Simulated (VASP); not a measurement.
# CdO (Monteponite): cell size against the level of theory, part 2 of 2

Which functional gives the lattice of CdO (Monteponite) as experiment finds it, and is a dearer one worth its cost? The start is a cell from a database of measured crystal structures.

VASP 6.6.1, plane waves and PAW; the level of theory is named at each step.

So far. Step 2 (Relaxation with PBE): It ends with forces that vanish by symmetry and a pressure of -0.03 GPa. The volume lies +5.6 % from that of the database's start. The conventional cell has a = 4.782 Å.

### Step 3. Relaxation with LDA

This step: LDA; plane waves and PAW (Cd, O) (VASP 6.6.1).

LDA, the lowest rung, knows the local density alone.

INCAR reads:

```
SYSTEM = CdO
PREC = Accurate
ENCUT = 560
EDIFF = 1E-06
NELM = 100
ISMEAR = -1
SIGMA = 0.05
LREAL = .FALSE.
ALGO = Normal
GGA = CA
NBANDS = 15
LORBIT = 11
LWAVE = .FALSE.
LCHARG = .FALSE.
KPAR = 2
IBRION = 2
NSW = 60
ISIF = 3
EDIFFG = -0.01
```

POSCAR reads:

```
CdO
1.0
    0.0000000000      2.3481500000      2.3481500000
    2.3481500000      0.0000000000      2.3481500000
    2.3481500000      2.3481500000      0.0000000000
Cd O
1 1
Direct
    0.0000000000      0.0000000000      0.0000000000
    0.5000000000      0.5000000000      0.5000000000
```

KPOINTS reads:

```
Automatic mesh
0
Gamma
10 10 10
0 0 0
```

Potentials, in the order of the species: Cd and O (PBE family, release 64).

Launch:

```bash
mpirun -np 2 vasp_std
```

Output:

```text
[banner, memory and clock lines left out]
running    2 mpi-ranks, on    1 nodes
 distrk:  each k-point on    1 cores,    2 groups
 distr:  one band on    1 cores,    1 groups

 POSCAR found type information on POSCAR CdO
 POSCAR found :  2 types and       2 ions
|                                                                             |
|               ----> ADVICE to this user running VASP <----                  |
|                                                                             |
|     You enforced a specific xc type in the INCAR file but a different       |
|     [... a line on the potential file left out ...]
|     I HOPE YOU KNOW WHAT YOU ARE DOING!                                     |
|                                                                             |

 LDA part: xc-table for (Slater(with rela. corr.)+CA(PZ))
 , standard interpolation
 POSCAR, INCAR and KPOINTS ok, starting setup
 FFT: planning ... GRIDC
 FFT: planning ... GRID_SOFT
 FFT: planning ... GRID
 WAVECAR not read
 entering main loop
       N       E                     dE             d eps       ncg     rms          rms(c)
DAV:   1     0.118304233673E+03    0.11830E+03   -0.10955E+04  1466   0.130E+03
DAV:   2    -0.729652607903E+01   -0.12560E+03   -0.11464E+03  1550   0.306E+02
DAV:   3    -0.109765720825E+02   -0.36800E+01   -0.36717E+01  1718   0.589E+01
DAV:   4    -0.109855482790E+02   -0.89762E-02   -0.89760E-02  1690   0.284E+00
DAV:   5    -0.109855727213E+02   -0.24442E-04   -0.24442E-04  1823   0.135E-01    0.964E+00
DAV:   6    -0.947308905648E+01    0.15125E+01   -0.44908E+00  1915   0.399E+01    0.884E+00
DAV:   7    -0.941350363610E+01    0.59585E-01   -0.62378E-01  1431   0.785E+00    0.471E+00
DAV:   8    -0.938728274694E+01    0.26221E-01   -0.14414E-01  1480   0.324E+00    0.657E-01
DAV:   9    -0.938232251180E+01    0.49602E-02   -0.92503E-03  1613   0.960E-01    0.179E-01
DAV:  10    -0.938210062781E+01    0.22188E-03   -0.16321E-03  1480   0.384E-01    0.700E-02
DAV:  11    -0.938209431714E+01    0.63107E-05   -0.97984E-05  1655   0.907E-02    0.137E-02
DAV:  12    -0.938209197359E+01    0.23436E-05   -0.85086E-06  1755   0.408E-02    0.293E-03
DAV:  13    -0.938209201644E+01   -0.42859E-07   -0.47417E-07   852   0.860E-03
   1 F= -.93820920E+01 E0= -.93818220E+01  d E =-.938209E+01
 curvature:   0.00 expect dE= 0.000E+00 dE for cont linesearch  0.000E+00
 trial: gam= 0.00000 g(F)=  0.482E-59 g(S)=  0.304E-01 ort = 0.000E+00 (trialstep = 0.100E+01)
 search vector abs. value=  0.304E-01
 bond charge predicted
       N       E                     dE             d eps       ncg     rms          rms(c)
DAV:   1    -0.977947744475E+01   -0.39739E+00   -0.71373E+00  1480   0.366E+01    0.429E+00
DAV:   2    -0.941917039846E+01    0.36031E+00   -0.82166E-01  1494   0.125E+01    0.128E+00
DAV:   3    -0.938956717719E+01    0.29603E-01   -0.61813E-02  1648   0.503E+00    0.125E+00
DAV:   4    -0.938631343542E+01    0.32537E-02   -0.67076E-03  1515   0.827E-01    0.729E-01
DAV:   5    -0.938505616811E+01    0.12573E-02   -0.86544E-04  1466   0.313E-01    0.425E-02
DAV:   6    -0.938506315565E+01   -0.69875E-05   -0.81458E-05  1599   0.948E-02    0.255E-02
DAV:   7    -0.938506323829E+01   -0.82641E-07   -0.46457E-06  1549   0.241E-02
   2 F= -.93850632E+01 E0= -.93848023E+01  d E =-.297122E-02
 trial-energy change:   -0.002971  1 .order   -0.002522   -0.030404    0.025361
 step:   0.5572(harm=  0.5452)  dis= 0.00000  next Energy=    -9.390640 (dE=-0.855E-02)
 bond charge predicted
       N       E                     dE             d eps       ncg     rms          rms(c)
DAV:   1    -0.946678043177E+01   -0.81717E-01   -0.14167E+00  1473   0.167E+01    0.194E+00
DAV:   2    -0.939820763476E+01    0.68573E-01   -0.16117E-01  1487   0.533E+00    0.670E-01
DAV:   3    -0.939177757632E+01    0.64301E-02   -0.12976E-02  1641   0.221E+00    0.687E-01
DAV:   4    -0.939099699920E+01    0.78058E-03   -0.14014E-03  1529   0.376E-01    0.399E-01
DAV:   5    -0.939072075709E+01    0.27624E-03   -0.15577E-04  1480   0.145E-01    0.359E-02
DAV:   6    -0.939072167161E+01   -0.91452E-06   -0.21315E-05  1592   0.534E-02    0.162E-02
DAV:   7    -0.939072148921E+01    0.18240E-06   -0.17169E-06  1185   0.146E-02
   3 F= -.93907215E+01 E0= -.93904569E+01  d E =-.862947E-02
 curvature:  -0.27 expect dE=-0.135E-06 dE for cont linesearch -0.135E-06
 trial: gam=-0.00402 g(F)=  0.172E-58 g(S)=  0.495E-06 ort = 0.123E-03 (trialstep = 0.911E+00)
 search vector abs. value=  0.108E-09
 reached required accuracy - stopping structural energy minimisation
```

Elapsed: 30 s, on 2 MPI ranks of AMD EPYC 7R43, shared host; peak memory 0.25 GiB.

OUTCAR, selected parts (step 3):

```text
The static configuration has the point symmetry O_h .

 Found     47 irreducible k-points:

   NELECT =      18.0000    total number of electrons

 E-fermi :   2.1047

 k-point     1 :       0.0000    0.0000    0.0000
  band No.  band energies     occupation
    ...
      6      -4.4527      2.00000
      7       0.4496      2.00000
      8       0.4496      2.00000
      9       0.4496      2.00000
     10       1.4798      1.99999
     11      16.7817      0.00000
     12      19.0130      0.00000
     13      19.0130      0.00000
     14      19.0130      0.00000
     15      20.2129      0.00000

 k-point     2 :       0.1000    0.0000    0.0000
  band No.  band energies     occupation
    ...
      5      -4.5302      2.00000
      6      -4.5302      2.00000
      7      -0.4318      2.00000
      8       0.6068      2.00000
      9       0.6068      2.00000
     10       2.5034      0.00069
     11      15.5452      0.00000
     12      18.1589      0.00000
     13      18.1589      0.00000
     14      18.3813      0.00000
    ...

  Total       -0.0026161     -0.0026161     -0.0026161     -0.0000000      0.0000000     -0.0000000
  in kB       -0.1661719     -0.1661719     -0.1661719     -0.0000000      0.0000000     -0.0000000
  external PRESSURE =      -0.1661719 kB  Pullay stress =       0.0000000 kB

  energy-cutoff  :      560.00
  volume of cell :       25.22
      direct lattice vectors                 reciprocal lattice vectors
     0.000000000  2.327694643  2.327694643    -0.214804808  0.214804808  0.214804808
     2.327694643 -0.000000000  2.327694643     0.214804808 -0.214804808  0.214804808
     2.327694643  2.327694643 -0.000000000     0.214804808  0.214804808 -0.214804808

 POSITION                                       TOTAL-FORCE (eV/Angst)
 -----------------------------------------------------------------------------------
      0.00000      0.00000      0.00000         0.000000      0.000000      0.000000
      2.32769      2.32769      2.32769        -0.000000     -0.000000     -0.000000
 -----------------------------------------------------------------------------------
    total drift:                                0.000000      0.000000      0.000000

  FREE ENERGIE OF THE ION-ELECTRON SYSTEM (eV)
  ---------------------------------------------------
  free  energy   TOTEN  =        -9.3907214892 eV

  energy  without entropy=       -9.3901922183  energy(sigma->0) =       -9.39045685

 total charge
# of ion       s       p       d       tot
------------------------------------------
    1        0.349   0.279   9.657  10.285
    2        1.558   3.345   0.000   4.903
--------------------------------------------------
tot          1.907   3.624   9.657  15.187

[... 8 parts as in an earlier step ...]

[... 5 further parts left out ...]
```

CONTCAR:

```
CdO
   1.00000000000000
     0.0000000000000000    2.3276946427665539    2.3276946427665539
     2.3276946427665539   -0.0000000000000000    2.3276946427665539
     2.3276946427665539    2.3276946427665539   -0.0000000000000000
  Cd              O
     1     1
Direct
     0.0000000000000000    0.0000000000000000    0.0000000000000000
     0.5000000000000000    0.5000000000000000    0.5000000000000000
```

The PAW data sets were made with PBE, though LDA sets exist; this is a small mismatch.

The steps of the relaxation:

```tsv
step	energy less that of the first step (eV)	largest force (eV/Å)	pressure (GPa)	volume (Å³)
1	0.0000	0.0000	-4.01	25.89
2	-0.0030	0.0000	3.51	24.70
3	-0.0086	0.0000	-0.02	25.22
```

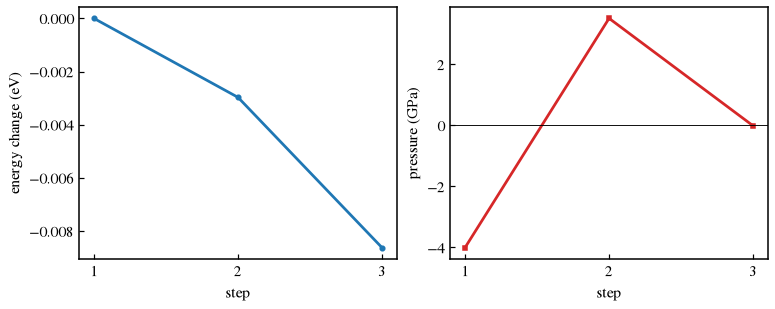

Energy and pressure along the relaxation.

```tsv
conventional cell, symmetrised	before	after	change
a (Å)	4.696	4.655	-0.9 %
b (Å)	4.696	4.655	-0.9 %
c (Å)	4.696	4.655	-0.9 %
volume (Å³/atom)	12.95	12.61	-2.6 %
```

Final coordinates:

```cif
data_structure
_symmetry_space_group_name_H-M 'P 1'
_symmetry_Int_Tables_number 1
_cell_length_a 3.2919
_cell_length_b 3.2919
_cell_length_c 3.2919
_cell_angle_alpha 60.000
_cell_angle_beta 60.000
_cell_angle_gamma 60.000
_cell_volume 25.22
loop_
_atom_site_label
_atom_site_type_symbol
_atom_site_fract_x
_atom_site_fract_y
_atom_site_fract_z
_atom_site_occupancy
Cd1 Cd 0.00000 0.00000 0.00000 1
O2 O 0.50000 0.50000 0.50000 1
```

This step gave:

```
free energy (TOTEN)             : -9.391 eV
energy at zero smearing         : -9.390 eV
Fermi energy                    : 2.105 eV
pressure                        : -0.01662 GPa
SCF cycles over all ionic steps : 27
```

It ends at 12.61 Å³/atom, -2.6 % from the start, with -0.02 GPa left. The conventional cell has a = 4.655 Å.

### Step 4. Relaxation with PBE + D3(BJ)

This step: PBE with D3(BJ); plane waves and PAW (Cd, O) (VASP 6.6.1).

A dispersion term adds the long-range attraction that semilocal functionals lack. D3 with Becke-Johnson damping keeps a finite attraction at short range.

INCAR: that of step 3 with these lines changed.

```diff
@@ -9,3 +9,4 @@
 ALGO = Normal
-GGA = CA
+GGA = PE
+IVDW = 12
 NBANDS = 15
```

POSCAR is that of step 3.

KPOINTS is that of step 3.

Launch:

```bash
mpirun -np 2 vasp_std
```

Output:

```text
[... set-up lines as in an earlier step ...]
 entering main loop
       N       E                     dE             d eps       ncg     rms          rms(c)
[... 13 cycles as in an earlier step ...]
   1 F= -.82839759E+01 E0= -.82837069E+01  d E =-.828398E+01
[...]
N       E                     dE             d eps       ncg     rms          rms(c)
DAV:   1    -0.812363655964E+01   -0.42855E+00   -0.75765E+00  1473   0.378E+01    0.485E+00
DAV:   2    -0.777107327573E+01    0.35256E+00   -0.84833E-01  1452   0.115E+01    0.156E+00
DAV:   3    -0.773468900578E+01    0.36384E-01   -0.72379E-02  1627   0.474E+00    0.172E+00
DAV:   4    -0.772978606654E+01    0.49029E-02   -0.76930E-03  1515   0.887E-01    0.105E+00
DAV:   5    -0.772807502562E+01    0.17110E-02   -0.90437E-04  1459   0.387E-01    0.115E-01
DAV:   6    -0.772807107106E+01    0.39546E-05   -0.16633E-04  1613   0.135E-01    0.399E-02
DAV:   7    -0.772807234427E+01   -0.12732E-05   -0.10172E-05  1487   0.344E-02    0.541E-03
DAV:   8    -0.772807221597E+01    0.12829E-06   -0.23970E-07   775   0.826E-03
   2 F= -.82894129E+01 E0= -.82891356E+01  d E =-.543700E-02
 trial-energy change:   -0.005437  1 .order   -0.006138   -0.032739    0.020463
 step:   0.5963(harm=  0.6154)  dis= 0.00000  next Energy=    -8.293589 (dE=-0.961E-02)
[...]
N       E                     dE             d eps       ncg     rms          rms(c)
DAV:   1    -0.778679126176E+01   -0.58719E-01   -0.12190E+00  1487   0.148E+01    0.181E+00
DAV:   2    -0.772759598987E+01    0.59195E-01   -0.13721E-01  1473   0.480E+00    0.541E-01
DAV:   3    -0.772212606930E+01    0.54699E-02   -0.11463E-02  1613   0.200E+00    0.579E-01
DAV:   4    -0.772150140144E+01    0.62467E-03   -0.12203E-03  1522   0.347E-01    0.348E-01
DAV:   5    -0.772130128125E+01    0.20012E-03   -0.15072E-04  1473   0.139E-01    0.250E-02
DAV:   6    -0.772130549009E+01   -0.42088E-05   -0.17927E-05  1585   0.435E-02    0.152E-02
DAV:   7    -0.772130508092E+01    0.40917E-06   -0.10024E-06   939   0.110E-02
   3 F= -.82935322E+01 E0= -.82932585E+01  d E =-.955630E-02
[...]
reached required accuracy - stopping structural energy minimisation
```

The job ended after 28 s (2 MPI ranks; peak memory 0.3 GiB; 53 s of CPU time).

From OUTCAR (step 4):

```text
 Edisp (eV)   -0.56134

 Edisp (eV)   -0.57223

  Total      -0.00095    -0.00095    -0.00095    -0.00000    -0.00000     0.00000
  in kB      -0.05703    -0.05703    -0.05703    -0.00000    -0.00000     0.00000
  external pressure =       -0.06 kB  Pullay stress =        0.00 kB

 POSITION                                       TOTAL-FORCE (eV/Angst)
 -----------------------------------------------------------------------------------
      0.00000      0.00000      0.00000         0.000000      0.000000      0.000000
      2.37087      2.37087      2.37087         0.000000     -0.000000     -0.000000
 -----------------------------------------------------------------------------------
    total drift:                                0.000000      0.000000      0.000000

  FREE ENERGIE OF THE ION-ELECTRON SYSTEM (eV)
  ---------------------------------------------------
  free  energy   TOTEN  =        -8.2935322410 eV

  energy  without entropy=       -8.2929847797  energy(sigma->0) =       -8.29325851

[... 2 parts as in an earlier step ...]

[... 2 further parts left out ...]
[key lines of the parts left out:]
E-fermi :   1.9543
```

Step by step:

```tsv
step	energy less that of the first step (eV)	largest force (eV/Å)	pressure (GPa)	volume (Å³)
1	0.0000	0.0000	4.16	25.89
2	-0.0054	0.0000	-2.48	27.18
3	-0.0096	0.0000	-0.01	26.65
```

```tsv
conventional cell, symmetrised	before	after	change
a (Å)	4.696	4.742	+1.0 %
b (Å)	4.696	4.742	+1.0 %
c (Å)	4.696	4.742	+1.0 %
volume (Å³/atom)	12.95	13.33	+2.9 %
```

The relaxed structure:

```cif
data_structure
_symmetry_space_group_name_H-M 'P 1'
_symmetry_Int_Tables_number 1
_cell_length_a 3.3529
_cell_length_b 3.3529
_cell_length_c 3.3529
_cell_angle_alpha 60.000
_cell_angle_beta 60.000
_cell_angle_gamma 60.000
_cell_volume 26.65
loop_
_atom_site_label
_atom_site_type_symbol
_atom_site_fract_x
_atom_site_fract_y
_atom_site_fract_z
_atom_site_occupancy
Cd1 Cd 0.00000 0.00000 0.00000 1
O2 O 0.50000 0.50000 0.50000 1
```

It ends at 13.33 Å³/atom, +2.9 % from the start, with -0.01 GPa left. The conventional cell has a = 4.742 Å. Against plain PBE, the dispersion term moves a by -0.9 %.

### Step 5. The cells as a table

This step: relaxed cells at several levels; plane waves and PAW (VASP 6.6.1).

Derived from the runs above.

Lengths are those of the conventional cell; cost is the wall time of each run, as given at its step, times its ranks, without the set-up around it. Results by level, by row:

```tsv
level	volume (Å³/atom)	change from the start (%)	a (Å)	cost (core minutes)
PBE	13.67	5.6	4.782	1.07
LDA	12.61	-2.6	4.655	1
PBE + D3(BJ)	13.33	2.9	4.742	0.933
```

### Step 6. Summary of results

```yaml
volume_pbe: 13.67 Å³/atom
volume_lda: 12.61 Å³/atom
volume_pbe_d3_bj: 13.33 Å³/atom
```

For CdO (Monteponite) the levels give volumes between 12.61 Å³/atom (LDA) and 13.67 Å³/atom (PBE), a spread of 8.4 %, while the cost of the finished runs spans a factor of 1.1. Against the volume of the start, a cell from experiment, LDA comes nearest (-2.6 %) and PBE lies farthest (+5.6 %); thermal expansion is in that cell alone. The costs hold the number of ionic steps as well as the price of the functional. Adding D3(BJ) to PBE changes the volume by -2.5 % (a by -0.9 %). Within 0.02 Å all end in space group Fm-3m; the runs can't lower the symmetry of the start. Each is a single relaxation on the plane waves of the start cell, so larger changes of volume carry a basis-set error that was not tested here. Zero-point and thermal expansion are not included.

[Lines on the potential files, build, host, timing and source positions are cut from VASP's logs without a mark.]

[Logs are printed without paths, hosts, clocks, repeated set-up lines and the standing remarks that a program may print on its own settings, such as how far it seeks lower states.]

[Hosts, paths, dates, database ids (printed as entryN), source tags and the programs' standing remarks are cut or masked in the printed files.]

[A measured line is paired with the nearest computed mode of its activity, which favours agreement.]

[In band tables of VASP the shares of atoms and orbitals are scaled to a sum of 1 inside the atoms' spheres.]
